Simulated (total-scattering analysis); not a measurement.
# Aqueous NiCl₂ at different concentrations

Here are three simulated samples of aqueous NiCl₂ at 300 K that differ in molality. The method: classical molecular dynamics, divalent ions of Li, Roberts, Chakravorty and Merz (J. Chem. Theory Comput. 9, 2733 (2013)); Joung-Cheatham ions (J. Phys. Chem. B 112, 9020 (2008)); SPC/E water (Berendsen, Grigera and Straatsma, J. Phys. Chem. 91, 6269 (1987)). Each curve is an average over some 12 ps.

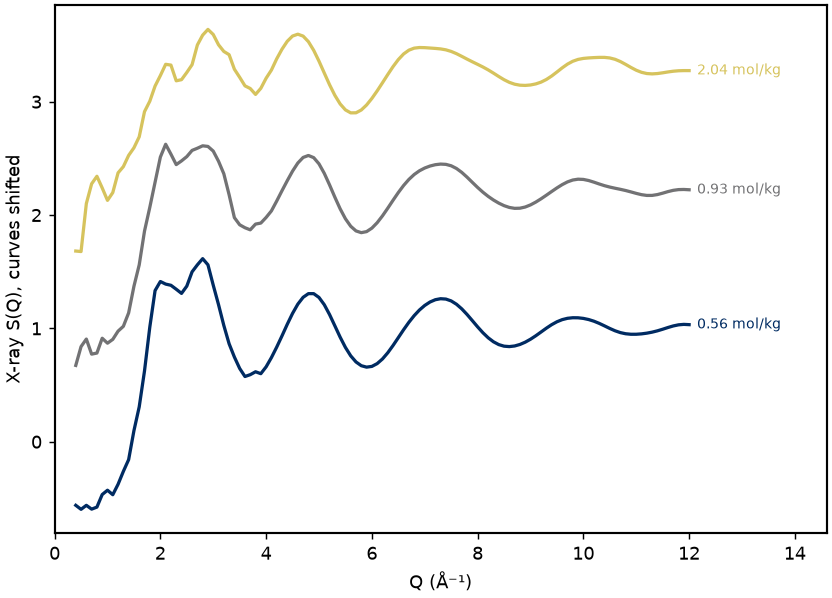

| molality (mol/kg) | density (g/cm³) | highest peak of S(Q) (Å⁻¹) | S there |
| --- | --- | --- | --- |
| 0.56 | 1.06 | 2.81 | 1.62 |
| 0.93 | 1.10 | 2.10 | 1.41 |
| 2.04 | 1.19 | 2.90 | 1.35 |

The density rises by 12 % from 0.56 mol/kg to 2.04 mol/kg. The highest peak of S(Q) isn't the same one in all samples: its place ranges from 2.1 to 2.9 Å⁻¹. S(Q) may fall below zero in this (Faber–Ziman) form, because a smooth part from the difference between the atoms, ⟨f²⟩ − ⟨f⟩², is taken off first.

Measured cost of this study's runs, whether or not they are used above (LAMMPS, dynamics of 21800 steps in all), all on 1 thread of Arm Neoverse V1, shared host:

| formula | atoms | wall time |
| --- | --- | --- |
| NiH200Cl2O100 | 909 | 88 s |
| NiH120Cl2O60 | 915 | 88 s |
| Ni11H600Cl22O300 | 933 | 89 s |
